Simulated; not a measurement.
# Te2Mo (P6_3/mmc): bands and screening cutoff converge together

Can the band sum of G0W0 be converged at a fixed screening cutoff? A test on Te2Mo (P6_3/mmc).

Program: an electronic-structure code. Level of theory: G0W0 on PBE, plane waves, PAW; PAW set soft_1. Results are calculated unless marked as measured.

## (1) Starting point

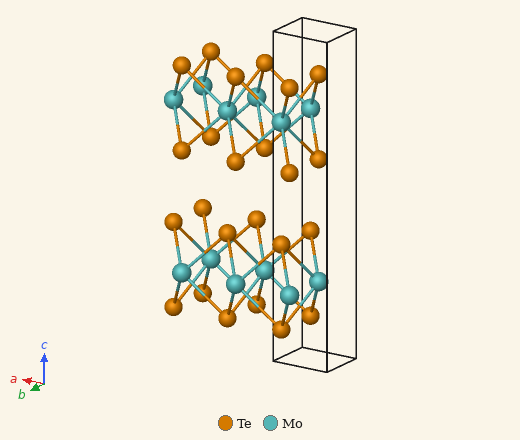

The cell as given, from a free direction (tellurium orange, molybdenum teal). 3×2×1 cells are drawn.

The cell and positions come from the Crystallography Open Database and are kept as given unless a step says otherwise. Spin-orbit coupling is left out unless a step names it.

## (2) 120 empty bands, screening to 50 eV

G0W0 replaces the xc potential by the self-energy, built once from these orbitals. Only a window of levels is corrected, while the sums run over the empty bands that the input names. This step takes PAW set soft_1 files.

input.yaml reads:

```yaml
crystal:
  lattice:
    - [3.5182, 0.0, 0.0]
    - [-1.7591, 3.0468505756, 0.0]
    - [0.0, 0.0, 13.9736]
  atoms:
    - { symbol: Te, position: [0.3333333333, 0.6666666667, 0.621] }
    - { symbol: Te, position: [0.6666666667, 0.3333333333, 0.121] }
    - { symbol: Te, position: [0.3333333333, 0.6666666667, 0.879] }
    - { symbol: Te, position: [0.6666666667, 0.3333333333, 0.379] }
    - { symbol: Mo, position: [0.3333333333, 0.6666666667, 0.25] }
    - { symbol: Mo, position: [0.6666666667, 0.3333333333, 0.75] }
kpoints:
  mp_grid: { grid: [6, 6, 2] }
hamiltonian:
  xc: pbe
  pseudopotentials: { kind: paw, paw: { folder: soft_1 } }
scf:
  occupations: { method: fixed }
gw:
  n_empty_bands: 120
  ecut_chi: 50
  qp_bands: [v2, c2]
  qp_kpoints: band_edges
  screening: { model: contour_deformation }
```

Command:

```
$ dft run input.yaml --threads 2 --pin off --max-ram 73728MiB --backend cuda --events-out ev --progress --plain --runs-dir out --devices 1 --max-vram 13GiB
```

Numbers of over 12 decimals in the logs are rounded to 6 here.

Log:

```text
GPUs: using 1 of 1 available (devices: 1).
Engine: dft, x86_64-unknown-linux-gnu
Pseudopotentials: kind: paw
Pseudopotential: Te, paw, valence charge 16, recommended cutoff 420 eV (normal), soft_1/Te.paw
Pseudopotential: Mo, paw, valence charge 14, recommended cutoff 420 eV (normal), soft_1/Mo.paw
Functional definition: PBE
  parameter kappa = 0.804
  parameter beta = 0.066725
  exchange = pbe_x(kappa = kappa, mu = beta*pi^2/3)
  correlation = pbe_c(beta = beta)
device memory: the entry about to start is reckoned to put 1.9 GiB on a device that reports 62.0 GiB free (of which the cap on the GPU budget leaves the run 13.0 GiB)
GPU FFT provider: cuFFT
GPU libraries: cuBLAS 13.8.2, cuFFT 12.4.0, cuSOLVER 12.3.4
Crystal: 6 atoms, lattice volume = 149.789 Å³
Basis set: ecut = 420 eV, 2909 PW (Γ)
Bands: 56, of which v1, the nominal top of the filled ones, is band 46 counted from 1 (45 counted from 0)
Symmetry: 24 space group operations
Space group: P63/mmc (ITA 194), of the structure as read, at distance tolerance 5.3e-5 Å
k-points: 14 of 72
Non-local potential: Te, projectors of the file, l = 0: 2, l = 1: 2, l = 2: 2, l = 3: 1
Non-local potential: Mo, projectors of the file, l = 0: 3, l = 1: 2, l = 2: 2, l = 3: 1
PAW form: soft (Blöchl's): semilocal exchange-correlation on the pseudo side does not see the compensation charge
PAW one-centre angular grid: Te, 590 points (default); XC on 64 Gauss nodes
PAW one-centre angular grid: Mo, 590 points (default); XC on 64 Gauss nodes
Initial density: superposition of atomic densities (chi_scale 0.1, normalization cell, long waves kept (reshape's long-wave potential 0.01 eV rms))
Initial wavefunctions: pseudopotential atomic-orbital guess
GPU buffer pool allocated for 55296 grid points (all kernels)
GPU transforms: local potential and band sums: pruned to the plane-wave sphere, on 24×24×96
Functional: x = pbe(κ = 0.804, μ = 0.219515), c = pbe(β = 0.066725)
SCF iter   1: F=—  HF=-37835.277720 eV  |F-HF|=—  |Δ(HF+E_count)|=         —  Δρ=5.47e-2  dr2=6.43e0  ethr=3.10e-3  ⟨swp⟩=5.0  Hψ=2550  notcnv=0  defer=95
preconditioner: auto → Resta (q_TF=auto, 2.515 Å⁻¹)  ε∞=6.4  [insulator: Δε(μ)=0.754 eV  Ē_g=7.846 eV  n_scr=52 (ndim 8)  ℏωp=18.2 eV  f_vac=0.007  ε∞_Penn≈6.4]
SCF iter   2: F=—  HF=-37834.198158 eV  |F-HF|=—  |Δ(HF+E_count)|=    1.08e0  Δρ=2.11e-2  dr2=2.48e0  ethr=3.10e-3  ⟨swp⟩=3.0  Hψ=1386  notcnv=0  defer=98
SCF iter   3: F=—  HF=-37833.940722 eV  |F-HF|=—  |Δ(HF+E_count)|=   2.57e-1  Δρ=1.39e-2  dr2=4.25e-1  ethr=2.70e-3  ⟨swp⟩=1.9  Hψ=869  notcnv=0  defer=88
SCF iter   4: F=—  HF=-37833.845632 eV  |F-HF|=—  |Δ(HF+E_count)|=   9.51e-2  Δρ=1.94e-3  dr2=6.95e-3  ethr=4.62e-4  ⟨swp⟩=2.3  Hψ=1069  notcnv=0  defer=104
SCF iter   5: F=—  HF=-37833.847046 eV  |F-HF|=—  |Δ(HF+E_count)|=   1.41e-3  Δρ=6.74e-4  dr2=1.18e-3  ethr=7.56e-6  ⟨swp⟩=2.2  Hψ=1172  notcnv=0  defer=110
SCF iter   6: F=—  HF=-37833.847295 eV  |F-HF|=—  |Δ(HF+E_count)|=   2.49e-4  Δρ=2.19e-4  dr2=1.33e-4  ethr=1.28e-6  ⟨swp⟩=2.0  Hψ=1014  notcnv=0  defer=110
SCF iter   7: F=—  HF=-37833.847354 eV  |F-HF|=—  |Δ(HF+E_count)|=   5.96e-5  Δρ=5.70e-5  dr2=5.43e-6  ethr=1.44e-7  ⟨swp⟩=2.0  Hψ=958  notcnv=0  defer=79
SCF iter   8: F=—  HF=-37833.847362 eV  |F-HF|=—  |Δ(HF+E_count)|=   7.92e-6  Δρ=1.79e-5  dr2=6.12e-7  ethr=5.90e-9  ⟨swp⟩=2.5  Hψ=1295  notcnv=0  defer=40
SCF iter   9: F=-37833.847363 eV  HF=-37833.847363 eV  |F-HF|=7.29e-9  |Δ(HF+E_count)|=   4.74e-7  Δρ=4.86e-6  dr2=2.98e-8  ethr=1.09e-10  ⟨swp⟩=11.6  Hψ=3206  notcnv=0
SCF 1 converged in 9 iterations: F = -37833.847363 eV  dr2 = 2.98e-8
[...]
device memory: the entry about to start is reckoned to put 2.3 GiB (of the 2.4 GiB reckoned in all, the device holds 0.1 GiB already) on a device that reports 65.9 GiB free (of which the cap on the GPU budget leaves the run 13.0 GiB)
NSCF: frozen V_eff on 14 k-points
[...]
device memory: the entry about to start is reckoned to put 2.7 GiB on a device that reports 66.4 GiB free (of which the cap on the GPU budget leaves the run 13.0 GiB)
NSCF: frozen V_eff on 14 k-points
G₀W₀ screening: q 1/14
[... further progress lines ...]
SCF converged after 9 iterations
Free energy (F): -37833.847363 eV
Harris-Foulkes:  -37833.847363 eV  (|F-HF|=7.29e-9)
Internal energy: -37833.847363 eV  (E = F + TS)
E sigma→0 (E₀):  -37833.847363 eV
Fermi energy:    12.459033 eV
--- Per-component energies (eV) ---
  E_band       = -1145.506644
  E_kinetic    = 1536.879433
  E_local      = -8837.586825  (includes V_loc(G=0)·N_el)
  E_nonlocal   = 565.165906
  E_hartree    = 4173.436817
  E_xc         = -842.791662
  E_vxc        = -848.044404  (∫ρ·V_xc dr)
  E_paw        = -25112.329881  (= ΣΔE_a)
  E_vpaw       = -1908.792932  (= ΣTr[D̂ρ^β])
  E_aug_tail   = 0.000465  (compensation charges beyond the density's cutoff)
  E_ewald      = -9316.621616
  E_smearing   = -0.000000  (= −TS)
  E_closure    = -0.000000  (closes the sum)
  Σ components = -37833.847363   (vs F -37833.847363, Δ=0.00e0)
--- Band table (eV; the first three rows and the last of 14) ---
  k-point 0: bands = [... 42 lower, 11.4458, 11.4458, 12.1360, 12.4590, 15.3632, 15.3632, 15.4961, 15.4961, ... 6 higher]
  k-point 1: bands = [... 42 lower, 11.4282, 11.4282, 12.3779, 12.3779, 15.4009, 15.4009, 15.4009, 15.4009, ... 6 higher]
  k-point 2: bands = [... 42 lower, 11.2319, 11.4698, 12.0142, 12.1763, 14.2634, 14.5308, 14.5575, 14.7996, ... 6 higher]
  k-point 13: bands = [... 42 lower, 10.4647, 10.4647, 12.2496, 12.2496, 13.4386, 13.4386, 14.0857, 14.0857, ... 6 higher]
--- G₀W₀: contour deformation, 7 samples at zero and on the imaginary axis and 1 off it, 72 q-points, 120 empty bands' worth ---
  eigenvalues of the whole cell's RPA ε∞ on this k-mesh (on a slab, of 1 + 4πα/V) = 10.7858, 20.3196, 20.3196; static W/v taken at q = 0 is 0.052143
  bands read: the sum over 166 bands ends inside a degenerate multiplet in 1 slot, whose members it reads at an even weight; the widest, k=12: bands 166 to 167 (counted from 1) at 1/2 each
  gw.qp_kpoints: band_edges: 13 of 14 stored k-points solved, in 1 pass; an edge of the gap read off the rows below is read off those points alone
    valence top: of the k-points left out ik 5 came nearest to being solved in a further pass, in band 46 (counted from 1, as in the quasiparticle table): it holds the edge there only if its correction is more favourable than any solved in that band by at least 0.799 eV; those differ by 0.441 eV
    conduction bottom: of the k-points left out ik 5 came nearest to being solved in a further pass, in band 47 (counted from 1, as in the quasiparticle table): it holds the edge there only if its correction is more favourable than any solved in that band by at least 0.553 eV; those differ by 0.265 eV
    ik  band        ε_KS         Σx   Σc(E_QP)       V_xc       Z   E_QP_lin       E_QP  E_QP is
     0    45     12.1360   -16.2208     1.6375   -14.7019  0.7705    12.2543    12.2546  root
     0    46     12.4590   -18.8309     0.8707   -18.5248  0.7342    13.0201    13.0237  root
     0    47     15.3632   -12.6050    -3.5140   -16.8101  0.7365    16.0720    16.0543  root
     0    48     15.3632   -12.6050    -3.5140   -16.8101  0.7365    16.0720    16.0543  root
     1    45     12.3779   -18.2160     1.0667   -17.6139  0.7421    12.8398    12.8425  root
     1    46     12.3779   -18.2160     1.0667   -17.6139  0.7421    12.8398    12.8425  root
     1    47     15.4009   -12.5790    -3.5388   -16.8018  0.7341    16.1012    16.0850  root
     1    48     15.4009   -12.5790    -3.5388   -16.8018  0.7341    16.1012    16.0850  root
     2    45     12.0142   -18.6408     1.1584   -18.0010  0.7312    12.5287    12.5328  root
     2    46     12.1763   -16.2962     1.5729   -14.8719  0.7711    12.3245    12.3248  root
     2    47     14.2634   -13.0681    -3.4839   -17.2409  0.7360    14.9715    14.9522  root
     2    48     14.5308   -13.5313    -3.5222   -17.8589  0.7475    15.3581    15.3364  root
     3    45     12.0603   -17.9000     1.2854   -17.0202  0.7436    12.4633    12.4658  root
     3    46     12.0603   -17.9000     1.2854   -17.0202  0.7436    12.4633    12.4658  root
[...]
12    48     13.4317   -15.3426    -3.4490   -19.6460  0.7201    14.3089    14.2862  root
    13    45     12.2496   -18.0650     0.7530   -17.8521  0.7261    12.7862    12.7898  root
    13    46     12.2496   -18.0650     0.7530   -17.8521  0.7261    12.7862    12.7898  root
    13    47     13.4386   -15.3377    -3.4514   -19.6430  0.7201    14.3153    14.2925  root
    13    48     13.4386   -15.3377    -3.4514   -19.6430  0.7201    14.3153    14.2925  root
```

It took 18 s on 1 × NVIDIA H100 80GB HBM3 (shared by 6 runs) with 2 threads of AMD EPYC 7R13 (Zen 3), shared host; peak memory 1.2 GiB.

Reading the cycles: dr2 is the Hartree energy of the density residual (eV), the measure of convergence; HF is the Harris–Foulkes estimate of the energy, which meets the free energy F at convergence.

Numbers from this step:

| Item | Value |
| --- | --- |
| bands summed | 166 |
| RPA ε∞ on this mesh (eigenvalues) | 10.79, 20.32, 20.32 |
| plane waves in the screening matrix | 113 |
| q-points in the mesh | 72 |
| G0W0 gap on the mesh | 0.9268 eV |
| k of the valence top | 0, 0, 0 |
| k of the conduction bottom | 0.1667, 0.1667, 0 |
| starting gap on the mesh | 0.8263 eV |
| Z at the valence top | 0.7342 |
| Z at the conduction bottom | 0.7455 |
| least direct G0W0 gap on the computed points | 1.304 eV |

The gap on the mesh goes from 0.83 eV to 0.93 eV, a correction of +0.10 eV. Between the two edge states, bare exchange in place of the xc potential would open the gap by 4.04 eV, and correlation takes back 3.94 eV.

## (3) 624 empty bands, screening to 50 eV

input.yaml, as its differences from that of step 2:

```diff
@@ -20,3 +20,3 @@
 gw:
-  n_empty_bands: 120
+  n_empty_bands: 624
   ecut_chi: 50
```

Log:

```text
GPUs: using 1 of 1 available (devices: 1).
[...]
GPU FFT provider: cuFFT
GPU libraries: cuBLAS 13.8.2, cuFFT 12.4.0, cuSOLVER 12.3.4
Crystal: 6 atoms, lattice volume = 149.789 Å³
Basis set: ecut = 420 eV, 2909 PW (Γ)
Bands: 56, of which v1, the nominal top of the filled ones, is band 46 counted from 1 (45 counted from 0)
Symmetry: 24 space group operations
[...]
k-points: 14 of 72
[...]
1    48     15.4009   -12.5790    -3.8840   -16.8018  0.7341    15.7434    15.7398  root
[...]
13    45     12.2496   -18.0650     0.4142   -17.8521  0.7258    12.4503    12.4509  root
    13    46     12.2496   -18.0650     0.4142   -17.8521  0.7258    12.4503    12.4509  root
    13    47     13.4386   -15.3377    -3.8057   -19.6430  0.7197    13.9441    13.9382  root
    13    48     13.4386   -15.3377    -3.8057   -19.6430  0.7197    13.9441    13.9382  root
[key lines of the parts left out:]
SCF converged after 9 iterations
Free energy (F): -37833.847363 eV
Fermi energy:    12.459033 eV
```

Elapsed: 51 s, on 1 × NVIDIA H100 80GB HBM3 (shared by 6 runs) with 2 threads; peak memory 1.9 GiB.

Numbers from this step:

| Quantity | Value |
| --- | --- |
| bands summed | 670 |
| RPA ε∞ on this mesh (eigenvalues) | 10.79, 20.35, 20.35 |
| plane waves in the screening matrix | 113 |
| G0W0 gap on the mesh | 0.9359 eV |
| k of the valence top | 0, 0, 0 |
| k of the conduction bottom | 0.1667, 0.1667, 0 |
| starting gap on the mesh | 0.8263 eV |
| least direct G0W0 gap on the computed points | 1.298 eV |

Against the run with 6×6×2 mesh, 120 empty bands, screening to 50 eV, PAW set soft_1 files, the gap moves by +0.009 eV.

## (4) 340 empty bands, screening to 100 eV

Bands and screening cutoff are moved together, since each hides the error of the other.

input.yaml, as its differences from that of step 3:

```diff
@@ -20,4 +20,4 @@
 gw:
-  n_empty_bands: 624
-  ecut_chi: 50
+  n_empty_bands: 340
+  ecut_chi: 100
   qp_bands: [v2, c2]
```

Log:

```text
GPUs: using 1 of 1 available (devices: 1).
[...]
GPU FFT provider: cuFFT
GPU libraries: cuBLAS 13.8.2, cuFFT 12.4.0, cuSOLVER 12.3.4
Crystal: 6 atoms, lattice volume = 149.789 Å³
Basis set: ecut = 420 eV, 2909 PW (Γ)
Bands: 56, of which v1, the nominal top of the filled ones, is band 46 counted from 1 (45 counted from 0)
Symmetry: 24 space group operations
[...]
k-points: 14 of 72
[...]
1    48     15.4009   -12.5790    -4.0122   -16.8018  0.7277    15.6129    15.6115  root
[...]
13    45     12.2496   -18.0650     0.3437   -17.8521  0.7184    12.3802    12.3805  root
    13    46     12.2496   -18.0650     0.3437   -17.8521  0.7184    12.3802    12.3805  root
    13    47     13.4386   -15.3377    -3.8766   -19.6430  0.7108    13.8717    13.8673  root
    13    48     13.4386   -15.3377    -3.8766   -19.6430  0.7108    13.8717    13.8673  root
[key lines of the parts left out:]
SCF converged after 9 iterations
Free energy (F): -37833.847363 eV
Fermi energy:    12.459033 eV
```

Wall time 35 s (1 × NVIDIA H100 80GB HBM3 (shared by 6 runs) with 2 threads); peak memory 1.7 GiB.

The G0W0 gap on the mesh is 0.983 eV.

## (5) 1767 empty bands, screening to 100 eV

input.yaml, as its differences from that of step 4:

```diff
@@ -20,3 +20,3 @@
 gw:
-  n_empty_bands: 340
+  n_empty_bands: 1767
   ecut_chi: 100
```

Log:

```text
GPUs: using 1 of 1 available (devices: 1).
[...]
GPU FFT provider: cuFFT
GPU libraries: cuBLAS 13.8.2, cuFFT 12.4.0, cuSOLVER 12.3.4
Crystal: 6 atoms, lattice volume = 149.789 Å³
Basis set: ecut = 420 eV, 2909 PW (Γ)
Bands: 56, of which v1, the nominal top of the filled ones, is band 46 counted from 1 (45 counted from 0)
Symmetry: 24 space group operations
[...]
k-points: 14 of 72
[...]
1    48     15.4009   -12.5790    -4.1780   -16.8018  0.7269    15.4458    15.4457  root
[...]
13    45     12.2496   -18.0650     0.1958   -17.8521  0.7183    12.2325    12.2326  root
    13    46     12.2496   -18.0650     0.1958   -17.8521  0.7183    12.2325    12.2326  root
    13    47     13.4386   -15.3377    -4.0392   -19.6430  0.7107    13.7063    13.7048  root
    13    48     13.4386   -15.3377    -4.0392   -19.6430  0.7107    13.7063    13.7048  root
[key lines of the parts left out:]
SCF converged after 9 iterations
Free energy (F): -37833.847363 eV
Fermi energy:    12.459033 eV
```

Run time: 7.9 min. Hardware: 1 × NVIDIA H100 80GB HBM3 (shared by 6 runs) with 2 threads; peak memory 4.8 GiB; 13 min of CPU time.

The G0W0 gap on the mesh is 0.994 eV.

## (6) 120 empty bands, screening to 150 eV

input.yaml, as its differences from that of step 5:

```diff
@@ -20,4 +20,4 @@
 gw:
-  n_empty_bands: 1767
-  ecut_chi: 100
+  n_empty_bands: 120
+  ecut_chi: 150
   qp_bands: [v2, c2]
```

Log:

```text
GPUs: using 1 of 1 available (devices: 1).
[...]
GPU FFT provider: cuFFT
GPU libraries: cuBLAS 13.8.2, cuFFT 12.4.0, cuSOLVER 12.3.4
Crystal: 6 atoms, lattice volume = 149.789 Å³
Basis set: ecut = 420 eV, 2909 PW (Γ)
Bands: 56, of which v1, the nominal top of the filled ones, is band 46 counted from 1 (45 counted from 0)
Symmetry: 24 space group operations
[...]
k-points: 14 of 72
[...]
1    48     15.4009   -12.5790    -3.5870   -16.8018  0.7279    16.0506    16.0367  root
[...]
13    45     12.2496   -18.0650     0.7739   -17.8521  0.7162    12.8069    12.8106  root
    13    46     12.2496   -18.0650     0.7739   -17.8521  0.7162    12.8069    12.8106  root
    13    47     13.4386   -15.3377    -3.4231   -19.6430  0.7071    14.3480    14.3208  root
    13    48     13.4386   -15.3377    -3.4231   -19.6430  0.7071    14.3480    14.3208  root
[key lines of the parts left out:]
SCF converged after 9 iterations
Free energy (F): -37833.847363 eV
Fermi energy:    12.459033 eV
```

Run time: 24 s. Hardware: 1 × NVIDIA H100 80GB HBM3 (shared by 6 runs) with 2 threads; peak memory 2 GiB.

The G0W0 gap on the mesh is 0.954 eV.

## (7) 624 empty bands, screening to 150 eV

input.yaml, as its differences from that of step 6:

```diff
@@ -20,3 +20,3 @@
 gw:
-  n_empty_bands: 120
+  n_empty_bands: 624
   ecut_chi: 150
```

Log:

```text
GPUs: using 1 of 1 available (devices: 1).
[...]
GPU FFT provider: cuFFT
GPU libraries: cuBLAS 13.8.2, cuFFT 12.4.0, cuSOLVER 12.3.4
Crystal: 6 atoms, lattice volume = 149.789 Å³
Basis set: ecut = 420 eV, 2909 PW (Γ)
Bands: 56, of which v1, the nominal top of the filled ones, is band 46 counted from 1 (45 counted from 0)
Symmetry: 24 space group operations
[...]
k-points: 14 of 72
[...]
1    48     15.4009   -12.5790    -4.1792   -16.8018  0.7269    15.4446    15.4445  root
[...]
13    45     12.2496   -18.0650     0.1987   -17.8521  0.7155    12.2355    12.2355  root
    13    46     12.2496   -18.0650     0.1987   -17.8521  0.7155    12.2355    12.2355  root
    13    47     13.4386   -15.3377    -4.0320   -19.6430  0.7064    13.7136    13.7119  root
    13    48     13.4386   -15.3377    -4.0320   -19.6430  0.7064    13.7136    13.7119  root
[key lines of the parts left out:]
SCF converged after 9 iterations
Free energy (F): -37833.847363 eV
Fermi energy:    12.459033 eV
```

Elapsed: 90 s, on 1 × NVIDIA H100 80GB HBM3 (shared by 6 runs) with 2 threads; peak memory 2.5 GiB; 2.3 min of CPU time.

The G0W0 gap on the mesh is 1.006 eV.

(Continued in part 2 of 2.)

[Paths, hosts, dates, memory and timing lines, banners, echoed tables and standing remarks are left out of the program output.]

[Logs are printed without paths, hosts, clocks, repeated set-up lines and the standing remarks that a program may print on its own settings, such as how far it seeks lower states.]

[Runs of the session that timed out or met a known fault of the program may be left out.]

[Cells called generated may have been cut or substituted from an entry of the Crystallography Open Database or the Materials Project.]

[Hosts, paths, dates, database ids (printed as entryN), source tags and the programs' standing remarks are cut or masked in the printed files.]
